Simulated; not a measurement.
# Relaxation around Ge on the Li site in LiF

Ge on the Li site in LiF, a crystal with space group Fm3̄m: neutral, in a supercell of 54 atoms whose total spin moment was set to 1 μB. The atoms were relaxed with PBEsol.

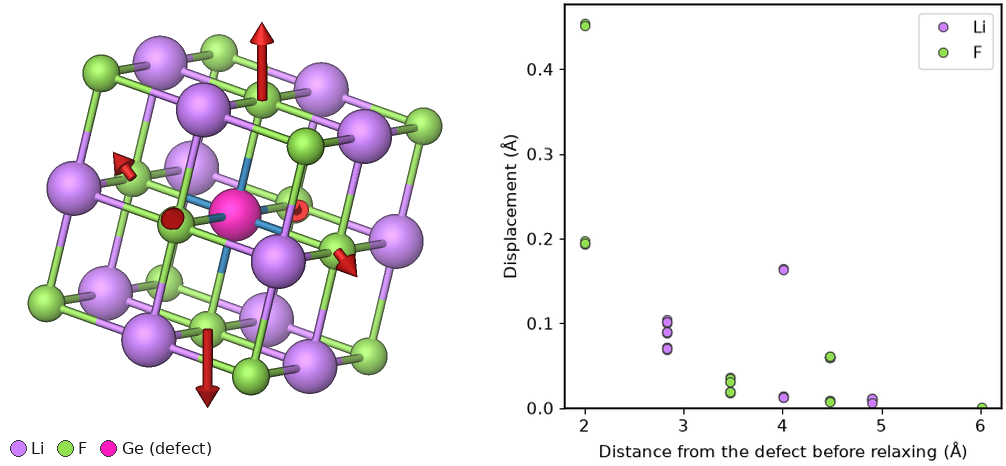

Left: the surroundings of the defect before relaxing, with arrows 3 times as long as the displacements. Right: how far each other atom moves.

The nearest neighbours of the Ge atom are six F. Their distance from it grows from 2.00 to 2.26 Å on average. They don't all do so alike: afterwards they lie between 2.17 and 2.45 Å away. The largest displacement of another atom is 0.45 Å; beyond 4.2 Å, half the shortest distance between a defect and its periodic image, no atom moves by more than 0.07 Å.

Run time: 82 s on 4 threads of Arm Neoverse V2, shared host (relaxation of atoms, PBEsol, spin-polarised, Li26GeF27, 54 atoms, k-mesh 1×1×1, cutoff 420 eV).
